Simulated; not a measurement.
Consider C.

Input

```
crystal:
  lattice:
    - [2.5221, 0.0, 0.0]
    - [-1.26105, 2.1842026709, 0.0]
    - [0.0, 0.0, 4.1186]
  atoms:
    - { symbol: C, position: [0.6666666667, 0.3333333333, 0.9375], spin: 0.5, spin_axis: [0.0, 0.0, 0.5] }
    - { symbol: C, position: [0.3333333333, 0.6666666667, 0.4375], spin: 0.25, spin_axis: [0.0, 0.0, -0.25] }
    - { symbol: C, position: [0.6666666667, 0.3333333333, 0.5625], spin: 0.5, spin_axis: [0.0, 0.0, 0.5] }
    - { symbol: C, position: [0.3333333333, 0.6666666667, 0.0625], spin: 0.25, spin_axis: [0.0, 0.0, -0.25] }
hamiltonian:
  xc: rpbe
  pseudopotentials: { kind: nc }
  dispersion: d3bjatm
magnetization:
  noncollinear: true
  spin_orbit: false
kpoints:
  mp_grid: { grid: [12, 12, 7] }
scf:
  occupations: { method: fermi_dirac, width: 0.15 }
output:
  forces: true
  stress: true
  eigenvalues: true
  write_density: true
  write_potential: true
  elf: true
  volumetric_format: npy
```

Run with:

```sh
dft run input.yaml --threads 2 --pin off --max-ram 5120MiB --backend cpu --events-out ev --progress --plain --runs-dir out
```

Below, planes, directions and counts refer to the conventional cell (a = 2.52 Å, b = 2.52 Å, c = 4.12 Å, α = 90.00°, β = 90.00°, γ = 120.00°).

Space group P6₃/mmc; computed pressure about −12 GPa in this cell; the program warned that a starting moment wasn't kept.

All numbers below come from Kohn-Sham DFT of a periodic cell, RPBE with D3(BJ)-ATM, NC.

> Predict the valence pseudo-density and electron localisation function between the atoms.

C–C (1.54 Å): ρ is about 1.6 e/Å³ halfway; the ELF peaks at about 0.95 between the atoms (a covalent bond).

> Does the calculation make it a metal, or give it a gap?

It is gapped, with a Kohn–Sham gap of 3.5 eV on the k-point mesh, an upper bound to the gap of this method.

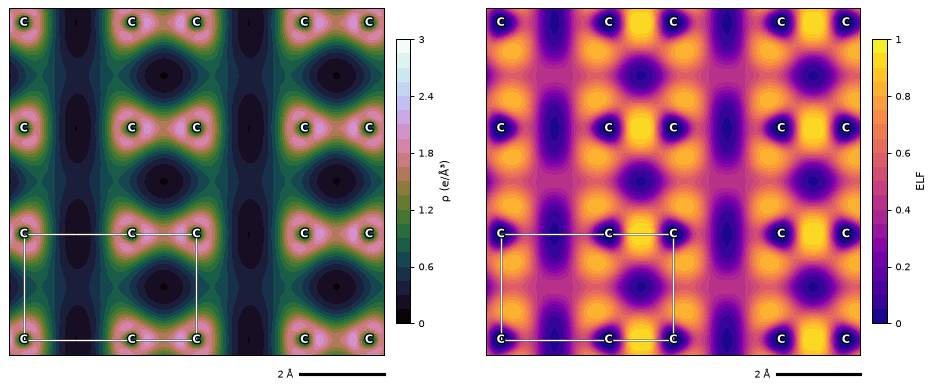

Computed valence pseudo-density and electron localisation function on the (11̄0) plane of the conventional cell, in this order. Atoms just off the plane (C, 0.7 Å away) can leave unmarked features too.

The density is the valence pseudo-density of a pseudopotential calculation; it isn't the true density close to the nuclei.

A run of the calculation behind this (4 atoms in its input) took 31 s of wall time on 2 threads of Arm Neoverse V2. The host was shared with other jobs. The program was a development build.
